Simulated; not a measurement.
**KCaCl3: rattled cells**

The task, for KCaCl3: compute energies and forces of randomly disturbed cells.

Program: an electronic-structure code. Level of theory: DFT PBEsol, scalar-relativistic, plane waves, PAW. These are calculated values, not measurements.

2 further runs of the same task are left out: 1 that didn't finish, 1 set aside as unsound or not needed.

## 1. The structure to begin with

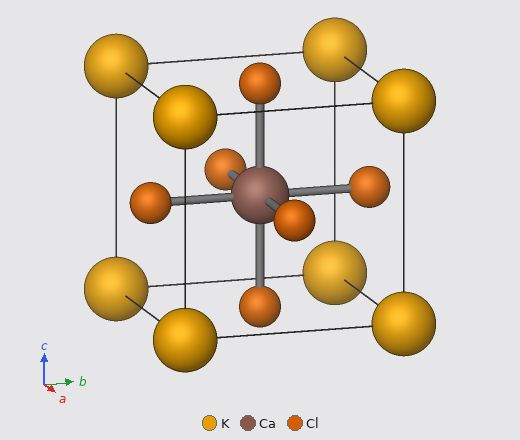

The starting structure, seen slightly off an axis (potassium amber, calcium brown, chlorine orange). Atoms on the faces are drawn again on the opposite ones.

Coordinates:

```cif
data_structure
_symmetry_space_group_name_H-M 'Pm-3m'
_symmetry_Int_Tables_number 221
_cell_length_a 5.3058
_cell_length_b 5.3058
_cell_length_c 5.3058
_cell_angle_alpha 90.000
_cell_angle_beta 90.000
_cell_angle_gamma 90.000
_cell_volume 149.36
loop_
_atom_site_label
_atom_site_type_symbol
_atom_site_symmetry_multiplicity
_atom_site_Wyckoff_symbol
_atom_site_fract_x
_atom_site_fract_y
_atom_site_fract_z
_atom_site_occupancy
K1 K 1 a 0.00000 0.00000 0.00000 1
Ca1 Ca 1 b 0.50000 0.50000 0.50000 1
Cl1 Cl 3 c 0.00000 0.50000 0.50000 1
```

It goes back to an entry of the Materials Project, which need not be the stable form.

This cell was relaxed beforehand with the same method: volume 29.87 Å³/atom, gap on the mesh 4.74 eV.

## 2. The reference cell

Reference values: F = -6503.1909 eV; pressure 0.00 GPa; largest force 0.000 eV/Å; gap on the mesh 4.74 eV. It was computed beforehand with the settings of the runs below.

## 3. Setting up rattled cells

All atoms are moved at random with no net shift, in some cells together with a random strain.

## 4. At rms move = 0.264 Å

File input.yaml:

```yaml
crystal:
  lattice:
    - [5.2504204972, 0.1294627337, -0.1010249732]
    - [0.1294627337, 5.4302808755, -0.1075998429]
    - [-0.1010249732, -0.1075998429, 5.3635402133]
  atoms:
    - { symbol: K, position: [-0.0252984141, 0.0047385828, -0.0027185371] }
    - { symbol: Ca, position: [0.4715418219, 0.5252952074, 0.5119375693] }
    - { symbol: Cl, position: [0.0059370896, 0.4819614481, 0.465839019] }
    - { symbol: Cl, position: [0.5572588622, 0.0394132022, 0.530688032] }
    - { symbol: Cl, position: [0.4905606404, 0.4485915595, -0.0057460833] }
basis:
  ecutwfc: 420
kpoints:
  mp_grid: { grid: [4, 4, 4] }
hamiltonian:
  xc: pbesol
scf:
  occupations: { method: gaussian, width: 0.05 }
output:
  forces: true
  stress: true
  eigenvalues: true
  write_density: true
  write_potential: true
  elf: true
  volumetric_format: npy
```

Run with:

```sh
$ dft run input.yaml --threads 1 --pin off --max-ram 2560MiB --backend cpu --events-out ev --progress --plain --runs-dir out
```

Log, cut to the lines that bear on the results:

```text
Warning: RAYON_NUM_THREADS=1 ignored (pool sized by the plan → 1); use --threads N
[...]
Pseudopotentials: kind: paw
Pseudopotential: K, paw, valence charge 9, recommended cutoff 420 eV (normal), K.paw
Pseudopotential: Ca, paw, valence charge 10, recommended cutoff 420 eV (normal), Ca.paw
Pseudopotential: Cl, paw, valence charge 7, recommended cutoff 420 eV (normal), Cl.paw
Functional definition: PBEsol
[...]
Crystal: 5 atoms, lattice volume = 152.718 Å³
Basis set: ecut = 420 eV, 2977 PW (Γ), exchange–correlation on 72×80×72 points (8 copies of the dense FFT grid, shifted against one another)
Bands: 25, of which v1, the nominal top of the filled ones, is band 20 counted from 1 (19 counted from 0)
Symmetry: 1 space group operations
Space group: P1 (ITA 1), of the structure as read, at distance tolerance 5.3e-5 Å
k-points: 36 of 64 (time reversal used)
[...]
SCF iter   1: F=—  HF=-6502.900013 eV  |F-HF|=—  |Δ(HF+E_count)|=         —  Δρ=3.09e-3  dr2=1.89e-2  ethr=1.77e-3  ⟨swp⟩=9.6  Hψ=5495  notcnv=0
[...]
SCF iter   6: F=-6502.894808 eV  HF=-6502.894808 eV  |F-HF|=8.93e-8  |Δ(HF+E_count)|=   1.85e-6  Δρ=6.35e-6  dr2=8.50e-8  ethr=2.50e-10  ⟨swp⟩=12.8  Hψ=7039  notcnv=0
[...]
SCF converged after 6 iterations
Free energy (F): -6502.894808 eV
[...]
E sigma→0 (E₀):  -6502.894808 eV
Fermi energy:    3.653257 eV
[...]
--- Forces (eV/Å), atoms counted from 1 ---
  atom   1  K     -0.08048032     0.16417566     0.05521646
  atom   2  Ca     1.13985540     0.21683891    -0.28333231
  atom   3  Cl    -0.93105220     0.14258929    -0.02322393
  atom   4  Cl    -0.09136675    -0.87631317    -0.16913791
  atom   5  Cl    -0.03695278     0.35281184     0.42047350
[...]
--- Stress (GPa, compression-positive) ---
        1.321108      -0.250589       0.386668
       -0.250589      -1.352673       0.494734
        0.386668       0.494734      -0.477505
  P = ⅓ Tr σ = -0.1697 GPa (-1.697 kbar)
--- Band table (eV; the first three rows and the last of 36) ---
  k-point 0: bands = ["-36.6116", "-26.7991", "-17.8130", "-17.7608", "-17.7539", "-11.6249", "-11.2142", "-11.0969", "-10.3283", "-10.3237", "-10.3061", "-0.5144", "-0.4202", "-0.3366", "0.5806", "0.7079", "0.8163", "0.8799", "1.0147", "1.2401", "5.8816", "7.0186", "7.0768", "7.1859", "8.2182"]
[...]
```

Run time: 35 s. Hardware: 1 thread of Intel Xeon at 2.50GHz (Skylake/Cascade Lake), shared host; peak memory 0.42 GiB.

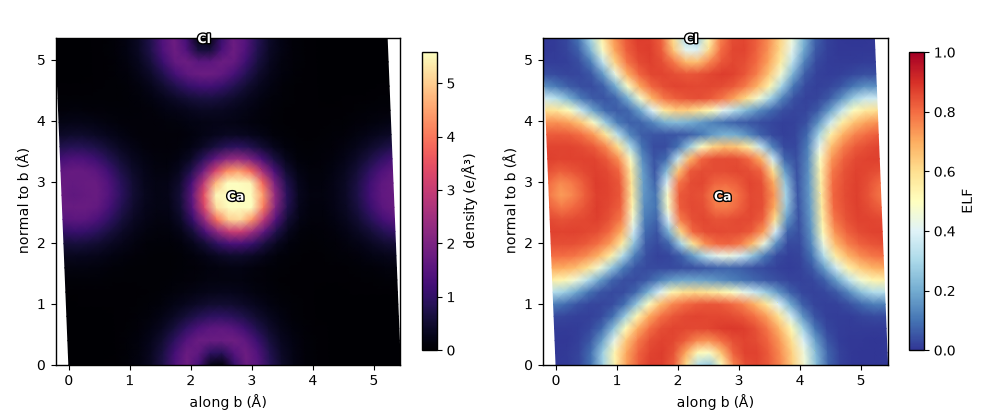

Density (left) and ELF (right) in a lattice plane of the grid's cell (edges 5.43 and 5.37 Å, at 0.472 of the third edge), which holds Ca and Cl. Only atoms in the plane are labelled; the density scale stops at 5.58 e/Å³. Both are smooth fields of the valence electrons: close to the nuclei they are not physical.

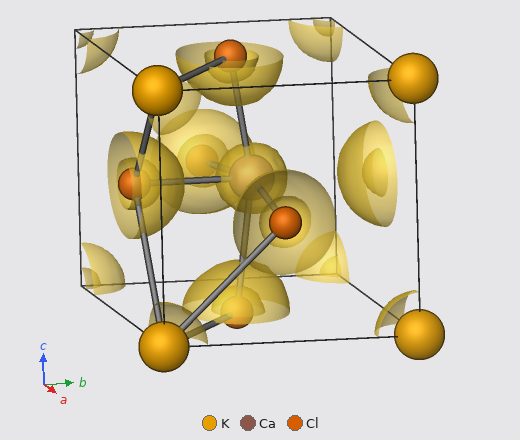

Surface of ELF = 0.82, drawn in one cell.

The highest ELF values outside the cores: 0.88 in the shell around Cl, 0.8 Å from Cl.

## 5. At rms move = 0.091 Å

File input.yaml:

```yaml
crystal:
  lattice:
    - [5.3057653136, 0.0, 0.0]
    - [0.0, 5.3057653136, 0.0]
    - [0.0, 0.0, 5.3057653136]
  atoms:
    - { symbol: K, position: [-0.0041845663, -0.0010161727, 0.0036147265] }
    - { symbol: Ca, position: [0.5028642932, 0.5141622797, 0.5028300909] }
    - { symbol: Cl, position: [0.0194343828, 0.4930135899, 0.4972853434] }
    - { symbol: Cl, position: [0.4869016877, -0.0189077901, 0.4931162068] }
    - { symbol: Cl, position: [0.4949842026, 0.5127480931, 0.0031536324] }
basis:
  ecutwfc: 420
kpoints:
  mp_grid: { grid: [4, 4, 4] }
hamiltonian:
  xc: pbesol
scf:
  occupations: { method: gaussian, width: 0.05 }
output:
  forces: true
  stress: true
  eigenvalues: true
```

Run with:

```sh
$ dft run input.yaml --threads 1 --pin off --max-ram 2560MiB --backend cpu --events-out ev --progress --plain --runs-dir out
```

Log, cut to the lines that bear on the results:

```text
Warning: RAYON_NUM_THREADS=1 ignored (pool sized by the plan → 1); use --threads N
[...]
[... 5 set-up lines as earlier in the session ...]
[...]
Crystal: 5 atoms, lattice volume = 149.363 Å³
Basis set: ecut = 420 eV, 2945 PW (Γ), exchange–correlation on 72×72×72 points (8 copies of the dense FFT grid, shifted against one another)
Bands: 25, of which v1, the nominal top of the filled ones, is band 20 counted from 1 (19 counted from 0)
[... 2 set-up lines as earlier in the session ...]
k-points: 36 of 64 (time reversal used)
[...]
SCF iter   1: F=—  HF=-6503.065184 eV  |F-HF|=—  |Δ(HF+E_count)|=         —  Δρ=3.15e-3  dr2=1.92e-2  ethr=1.77e-3  ⟨swp⟩=9.3  Hψ=5363  notcnv=0
[...]
SCF iter   6: F=-6503.059456 eV  HF=-6503.059456 eV  |F-HF|=5.43e-8  |Δ(HF+E_count)|=   1.37e-6  Δρ=6.10e-6  dr2=5.22e-8  ethr=2.50e-10  ⟨swp⟩=4.5  Hψ=4441  notcnv=0
[...]
SCF converged after 6 iterations
Free energy (F): -6503.059456 eV
[...]
E sigma→0 (E₀):  -6503.059456 eV
Fermi energy:    3.806341 eV
[...]
--- Forces (eV/Å), atoms counted from 1 ---
  atom   1  K      0.04109699    -0.00874150     0.02150248
  atom   2  Ca     0.45833108    -0.99304157     0.02032499
  atom   3  Cl    -0.69368431    -0.07936607     0.01724433
  atom   4  Cl     0.09217169     1.16765346     0.01378789
  atom   5  Cl     0.10211112    -0.08649699    -0.07284942
[...]
--- Stress (GPa, compression-positive) ---
        0.249047       0.007584       0.003699
        0.007584       1.149681      -0.020193
        0.003699      -0.020193       0.102742
  P = ⅓ Tr σ = 0.5005 GPa (5.005 kbar)
--- Band table (eV; the first three rows and the last of 36) ---
[... band rows left out ...]
[...]
```

Run time: 26 s. Hardware: 1 thread of Intel Xeon at 2.50GHz (Skylake/Cascade Lake), shared host; peak memory 0.41 GiB.

## 6. Changing settings: mp_grid.shift [0.5, 0.5, 0.5], mixing.algorithm anderson, mixing.beta 0.05, mixing.ndim 4

Edit input.yaml of step 5 so:

```diff
@@ -14,3 +14,3 @@
 kpoints:
-  mp_grid: { grid: [4, 4, 4] }
+  mp_grid: { grid: [4, 4, 4], shift: [0.5, 0.5, 0.5] }
 hamiltonian:
@@ -19,5 +19,6 @@
   occupations: { method: gaussian, width: 0.05 }
+  mixing: { algorithm: anderson, beta: 0.05, ndim: 4 }
 output:
   forces: true
+  eigenvalues: true
   stress: true
-  eigenvalues: true
```

Run with:

```sh
$ dft run input.yaml --threads 1 --pin off --max-ram 2560MiB --backend cpu --events-out ev --progress --plain --runs-dir out
```

Log, cut to the lines that bear on the results:

```text
Warning: RAYON_NUM_THREADS=1 ignored (pool sized by the plan → 1); use --threads N
[...]
[... 5 set-up lines as earlier in the session ...]
[...]
Crystal: 5 atoms, lattice volume = 149.363 Å³
Basis set: ecut = 420 eV, 2945 PW (Γ), exchange–correlation on 72×72×72 points (8 copies of the dense FFT grid, shifted against one another)
Bands: 25, of which v1, the nominal top of the filled ones, is band 20 counted from 1 (19 counted from 0)
[... 2 set-up lines as earlier in the session ...]
k-points: 32 of 64 (time reversal used)
[...]
SCF converged after 12 iterations
Stability not checked: this state was not tested for a lower state beside it, because the mixer in use, unlike msr1, does not test its closes by its own steps (another_mixer; see scf.mixing.algorithm and scf.lower_state_search)
Free energy (F): -6503.060020 eV
[...]
E sigma→0 (E₀):  -6503.060020 eV
Fermi energy:    3.996104 eV
[...]
--- Forces (eV/Å), atoms counted from 1 ---
  atom   1  K      0.04107259    -0.00872097     0.02149241
  atom   2  Ca     0.45810104    -0.99385722     0.02004038
  atom   3  Cl    -0.69354892    -0.07889453     0.01731092
  atom   4  Cl     0.09229900     1.16777030     0.01393320
  atom   5  Cl     0.10211882    -0.08629450    -0.07276446
[...]
--- Stress (GPa, compression-positive) ---
        0.246572       0.007546       0.003683
        0.007546       1.146795      -0.020195
        0.003683      -0.020195       0.099642
  P = ⅓ Tr σ = 0.4977 GPa (4.977 kbar)
--- Band table (eV; the first three rows and the last of 32) ---
[... band rows left out ...]
[...]
```

It took 37 s on 1 thread of Intel Xeon at 2.50GHz (Skylake/Cascade Lake), shared host; peak memory 0.39 GiB.

| run | ending | energy change | pressure (GPa) | gap (eV) | force (eV/Å) | cycles | time |
| --- | --- | --- | --- | --- | --- | --- | --- |
| step 5 | converged | 0 | 0.5 | 4.72 | 1.17 | 6 | 26 s |
| variant | converged | -0.1 meV/atom | 0.5 | 5.29 | 1.17 | 12 | 37 s |

Changing the k-point mesh and mixing moves the energy by -0.1 meV/atom, and the gap on the mesh goes from 4.72 to 5.29 eV. The energy is not variational in the mesh, so the sign tells nothing. A gap read on a mesh depends on which points the mesh holds, and a coarse mesh shifts the density too. Cost: 12 SCF cycles against 6, 37 s against 26 s.

## 7. Point rms move = 0.159 Å

File input.yaml:

```yaml
crystal:
  lattice:
    - [5.383042379, 0.0433693379, 0.025985177]
    - [0.0433693379, 5.3122570891, -0.0301708129]
    - [0.025985177, -0.0301708129, 5.2627369364]
  atoms:
    - { symbol: K, position: [0.0270803309, 0.0157359215, -0.0138018329] }
    - { symbol: Ca, position: [0.516607086, 0.5001802138, 0.4917189553] }
    - { symbol: Cl, position: [0.0172675279, 0.4928236574, 0.4996304222] }
    - { symbol: Cl, position: [0.4629159868, -0.011354064, 0.4991672745] }
    - { symbol: Cl, position: [0.4761290684, 0.5026142713, 0.023285181] }
basis:
  ecutwfc: 420
kpoints:
  mp_grid: { grid: [4, 4, 4] }
hamiltonian:
  xc: pbesol
scf:
  occupations: { method: gaussian, width: 0.05 }
output:
  forces: true
  stress: true
  eigenvalues: true
```

Run with:

```sh
$ dft run input.yaml --threads 1 --pin off --max-ram 2560MiB --backend cpu --events-out ev --progress --plain --runs-dir out
```

Log, cut to the lines that bear on the results:

```text
[...]
SCF converged after 6 iterations
Free energy (F): -6503.056364 eV
[...]
E sigma→0 (E₀):  -6503.056364 eV
Fermi energy:    3.749963 eV
[...]
--- Forces (eV/Å), atoms counted from 1 ---
  atom   1  K      0.13367623     0.00961650     0.00382302
  atom   2  Ca     0.06466166    -0.28956200     0.97402254
  atom   3  Cl    -0.38797357    -0.04434506     0.11235617
  atom   4  Cl     0.12170599     0.38884024     0.10585811
  atom   5  Cl     0.06799312    -0.06453783    -1.19607612
[...]
--- Stress (GPa, compression-positive) ---
       -0.582392      -0.181786       0.022315
       -0.181786      -0.075277       0.089420
        0.022315       0.089420       1.293250
  P = ⅓ Tr σ = 0.2119 GPa (2.119 kbar)
--- Band table (eV; the first three rows and the last of 36) ---
  k-point 0: bands = ["-36.3620", "-26.7080", "-17.5746", "-17.5318", "-17.5189", "-11.5636", "-11.1637", "-11.1059", "-10.2314", "-10.2300", "-10.2276", "-0.3695", "-0.3498", "-0.3017", "0.7518", "0.8022", "0.8605", "1.0532", "1.1043", "1.1459", "6.0955", "6.9774", "7.0298", "7.0698"]
[...]
```

It took 26 s on 1 thread of Intel Xeon at 2.50GHz (Skylake/Cascade Lake), shared host; peak memory 0.41 GiB.

(Continued in part 2 of 2.)
